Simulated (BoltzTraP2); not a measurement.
# Ca₂Si: Seebeck coefficient across the gap

Ca₂Si in the cubic space group Fm3̄m, a = 7.002 Å. Bands from the unnamed code with LDA, interpolated and summed by BoltzTraP2 with a constant relaxation time.

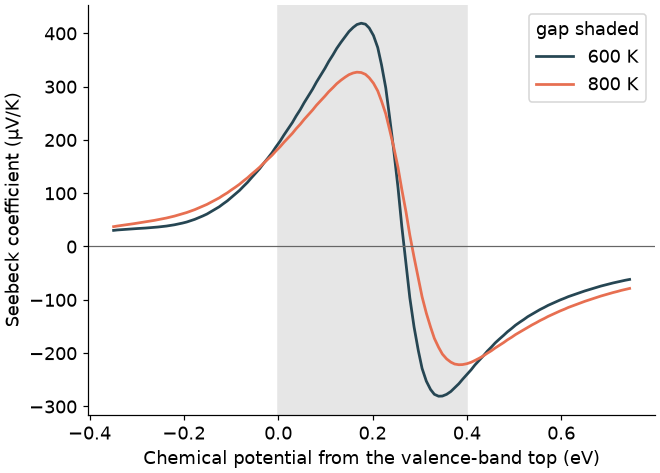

At 600 K S reaches 419 µV/K on the hole side of the gap and −281 µV/K on the electron side. It passes through zero at 0.27 eV, where the parts of holes and electrons cancel. The rule of Goldsmid and Sharp, E_g ≈ 2e|S|T at the largest |S|, gives 0.50 eV; the gap of these bands is 0.40 eV. The rule is rough where one side conducts better than the other, as here. LDA tends to make gaps too small, and the peaks with them. The structure is taken as given: this run doesn't tell whether it is the form that the compound takes at room conditions.

Unless a measurement is named, the values are calculated.

Wall times in the study that this comes from, which may hold more runs than are used here (LDA, Ca2Si, 3 atoms), all on 2 threads of Arm Neoverse V2, shared host:

| program | run | k-mesh | cutoff | dense mesh | wall time |
| --- | --- | --- | --- | --- | --- |
| unnamed code | cell relaxation | 8×8×8 | 420 eV | – | 3.1 s |
| unnamed code | SCF, dense-mesh levels and bands, from a saved state | 8×8×8 | 420 eV | 14×14×14 | 4.2 s |
| BoltzTraP2 | BoltzTraP2 interpolation and integration | – | – | 14×14×14 | 3.8 s |
